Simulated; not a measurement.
# The band structure of TlBr

TlBr (space group Pm3̄m, No. 221); a = 3.980 Å. The plot shows bands taken from a PBE calculation by the program (a plane-wave cutoff of 420 eV and 6 × 6 × 6 k-points). Dots are the computed points. Zero is the top of the valence band.

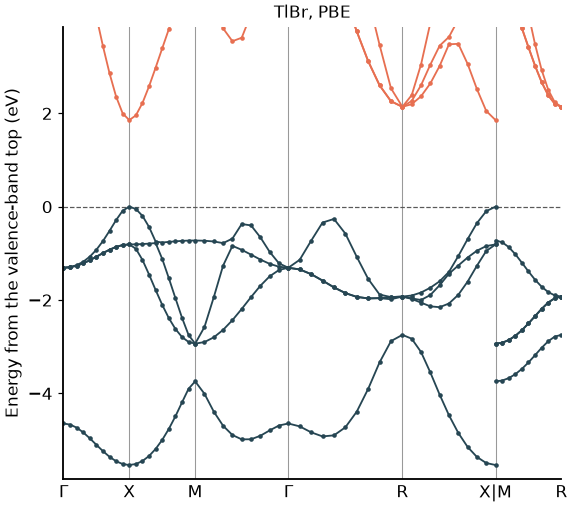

## Exercises

1. Where on the path does the valence band peak?
2. Where does the lowest empty state lie?
3. Is the gap on this path direct, and how large is it?

## Answers

1. At X.
2. At X.
3. Direct, 1.85 eV.

Gaps from PBE tend to fall short of measured ones, often by a third or more. The run leaves out spin–orbit coupling, which for Tl splits and shifts bands noticeably.

The run (SCF and bands, PBE, TlBr, 2 atoms, k-mesh 6×6×6, cutoff 420 eV) took 0.82 s on 4 threads of Intel Xeon Platinum 8488C (Sapphire Rapids), shared host.
